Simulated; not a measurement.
**InH₃ (triplet): trial inputs and their diagnosis at scale of all distances = 1.296**

3 inputs are run for InH₃ (triplet) as typed; the log has to tell whether the result can be used and what must change.

The runs use an electronic-structure code, Gaussian basis; the settings change from run to run.

12 further runs of the same task are left out: 4 for a known fault of the program, 6 that didn't finish, 2 set aside as unsound or not needed.

## (1) What is computed

The geometry derives from a PBE0/def2-TZVP stationary point (not a proven minimum). All distances are scaled together. No spin-orbit coupling is included. Elements past krypton take def2 core potentials.

4 atoms, charge 0, spin multiplicity 3.

Atoms are counted from 1 here; the program's logs count them from 0.

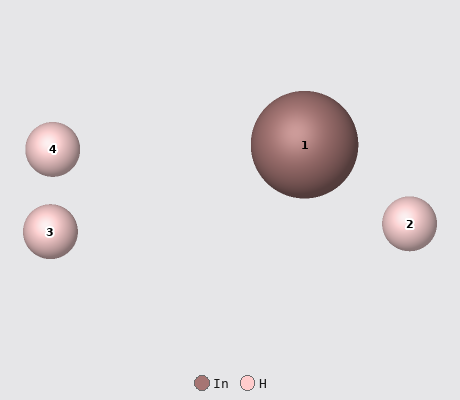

The geometry (indium brown, hydrogen pink); atoms are numbered from 1 in the order of the file.

## (2) Try 1

The input, in.yaml:

```yaml
crystal:
  periodic: [false, false, false]
  atoms:
    - {symbol: In, position_ang: [0.000000, 0.022076, -0.049841]}
    - {symbol: H, position_ang: [0.000000, -2.237306, -0.358515]}
    - {symbol: H, position_ang: [0.498370, -0.138724, 3.018055]}
    - {symbol: H, position_ang: [-0.498370, -0.138724, 3.018055]}
basis:
  gaussian: {orbitals: def2-mTZVP}
magnetization: {spin_polarized: false, initial_magnetization: 2}
hamiltonian: {pseudopotentials: {relativity: scalar}}
correlation: {method: sc_nevpt2, electrons: outside_noble_gas, active_space: {window: {electrons: 6, orbitals: 4}}}
accuracy: high
output: {forces: true}
```

Started as:

```sh
$ dft run in.yaml --threads 1 --pin off --events-out ev --progress --plain --max-ram 2393MiB
```

Output:

```text
Functional definition: HF
  name "HF"
  cite "Fock, Z. Phys. 61, 126 (1930) doi:10.1007/BF01340294"
  parent pbe
  exchange = exact_x
  correlation = 0
984 factors; integrals over basis functions are off by at most 3.3e-9 eV
mean field evaluation 1: about -5190.9936 eV, gradient 5.7e0 eV
mean field evaluation 2: about -5191.0210 eV, gradient 5.7e0 eV
mean field evaluation 4: about -5191.8109 eV, gradient 1.4e0 eV
mean field evaluation 8: about -5191.9128 eV, gradient 3.3e-1 eV
mean field evaluation 16: about -5191.9150 eV, gradient 1.1e-8 eV
mean field evaluation 32: about -5191.4863 eV, gradient 1.4e-8 eV
mean field evaluation 64: about -5191.9134 eV, gradient 4.5e-1 eV
mean field -5191.91500202 eV, -190.7993571177 hartree, gradient 2.0e-8 eV, S^2 2.000000; 8 other end points of the search recorded, 0 dependent functions left out
reference -5191.91500202 eV, -190.7993571177 hartree; 13, 11 occupied and 32, 34 virtual orbitals, 984 factors
state -5191.91500202 eV, -190.7993571177 hartree
state -5191.91500202 eV, -190.7993571177 hartree; corrected -5193.24685632 eV, -190.8483018606 hartree
the calculation of the forces begins
Error: an active orbital is full or empty, and SC-NEVPT2 has no forces then: leave it out of the active space
```

Run time: 2.2 s. Hardware: 1 thread of Arm Neoverse V2, shared host.

What is wrong: The run stopped with an error. It says: «an active orbital is full or empty, and SC-NEVPT2 has no forces then: leave it out of the active space». Cure: drop the forces, or choose an active space whose orbitals are all partly filled.

## (3) Try 2

The input, in.yaml:

```yaml
crystal:
  periodic: [false, false, false]
  atoms:
    - {symbol: In, position_ang: [0.000000, 0.022076, -0.049841]}
    - {symbol: H, position_ang: [0.000000, -2.237306, -0.358515]}
    - {symbol: H, position_ang: [0.498370, -0.138724, 3.018055]}
    - {symbol: H, position_ang: [-0.498370, -0.138724, 3.018055]}
basis:
  gaussian: {orbitals: def2-SVP}
magnetization: {spin_polarized: false, initial_magnetization: 2}
correlation: {method: sc_nevpt2, electrons: valence, active_space: {window: {electrons: 2, orbitals: 1}}}
accuracy: high
```

Launched as before.

Output:

```text
Functional definition: HF
  name "HF"
  cite "Fock, Z. Phys. 61, 126 (1930) doi:10.1007/BF01340294"
  parent pbe
  exchange = exact_x
  correlation = 0
934 factors; integrals over basis functions are off by at most 2.9e-9 eV
mean field evaluation 1: about -5191.1924 eV, gradient 5.4e0 eV
mean field evaluation 2: about -5191.1957 eV, gradient 5.4e0 eV
mean field evaluation 4: about -5191.8329 eV, gradient 1.1e0 eV
mean field evaluation 8: about -5191.9220 eV, gradient 2.9e-1 eV
mean field evaluation 16: about -5191.9227 eV, gradient 1.8e-8 eV
mean field evaluation 32: about -5191.7118 eV, gradient 6.9e-1 eV
mean field evaluation 64: about -5191.4859 eV, gradient 2.1e-8 eV
mean field -5191.92272878 eV, -190.7996410711 hartree, gradient 1.8e-8 eV, S^2 2.000000; 8 other end points of the search recorded, 0 dependent functions left out
reference -5191.92272878 eV, -190.7996410711 hartree; 13, 11 occupied and 28, 30 virtual orbitals, 934 factors
Error: 2 electrons in 1 orbitals form no window around the highest filled level of the reference
```

Wall time 0.87 s (1 thread of Arm Neoverse V2, shared host).

**Diagnosis.** The run stopped with an error. The active window can't be built from these electrons and orbitals. To mend it, choose counts that fit the spin, the electrons and the basis.

## (4) Try 3

The input, in.yaml:

```yaml
crystal:
  periodic: [false, false, false]
  atoms:
    - {symbol: In, position_ang: [0.000000, 0.022076, -0.049841]}
    - {symbol: H, position_ang: [0.000000, -2.237306, -0.358515]}
    - {symbol: H, position_ang: [0.498370, -0.138724, 3.018055]}
    - {symbol: H, position_ang: [-0.498370, -0.138724, 3.018055]}
basis:
  gaussian: {orbitals: def2-SVP}
magnetization: {spin_polarized: true, initial_magnetization: 6}
hamiltonian: {xc: {name: r2SCAN}}
correlation: {method: bccd, electrons: outside_noble_gas, diis_vectors: 12}
accuracy: high
scf: {omitted_lower_state_checks: [cluster_reference]}
```

The command is unchanged.

Output, shortened:

```text
Functional definition: r2SCAN
  name "r2SCAN"
  cite "Furness, Kaplan, Ning, Perdew & Sun, J. Phys. Chem. Lett. 11, 8208 (2020) doi:10.1021/acs.jpclett.0c02405"
  cite "Furness, Kaplan, Ning, Perdew & Sun, J. Phys. Chem. Lett. 11, 9248 (2020) doi:10.1021/acs.jpclett.0c03077"
  parent r2scan
[...]
936 factors; integrals over basis functions are off by at most 2.8e-9 eV
[...]
mean field -5208.02987280 eV, -191.3915676958 hartree, gradient 1.9e-8 eV, S^2 12.004020; 2 other end points of the search recorded, 0 dependent functions left out
9 core orbitals not correlated: weight in the atoms' cores, before any rotation towards them, 0.998 or more for the frozen orbitals, at most 0.001 for the correlated occupied ones
reference -5182.23112463 eV, -190.4434811876 hartree; 6, 0 occupied and 26, 32 virtual orbitals, 936 factors
second order -0.28773601 eV of doubles, -0.08790070 eV of singles
cycle   1  -0.47764736 eV  change   -1.0e-1 eV  update   2.8e-2
[...]
cycle  17  -0.51199055 eV  change   1.4e-10 eV  update  2.5e-10
Total energy: -5182.74311517 eV, -190.4622964931 hartree
Checks for a lower state left out: cluster_reference
```

Wall time 6.5 s (1 thread of Arm Neoverse V2, shared host).

**Diagnosis.** The run converged, which proves nothing about the input. Far too many unpaired electrons are asked for. Its energy belongs to the state of multiplicity 7, not to the triplet that was meant. Cure: set initial_magnetization to that of the wanted state.

## (5) Summary

| try | level | ended | cause | time |
| --- | --- | --- | --- | --- |
| 1 | NEVPT2(6,4)/def2-mTZVP | stopped by an error | an active orbital is full or empty, and SC-NEVPT2 has no forces then: leave it out of the active space | 2.2 s |
| 2 | NEVPT2(2,1)/def2-SVP | stopped by an error | the active window can't be built from these electrons and orbitals | 0.87 s |
| 3 | BCCD/def2-SVP | converged | far too many unpaired electrons are asked for | 6.5 s |

2 stopped by an error, 1 converged. The input that converges on a wrong geometry or spin is the dangerous one: no error points at it, so geometry and ⟨S²⟩ have to be checked.
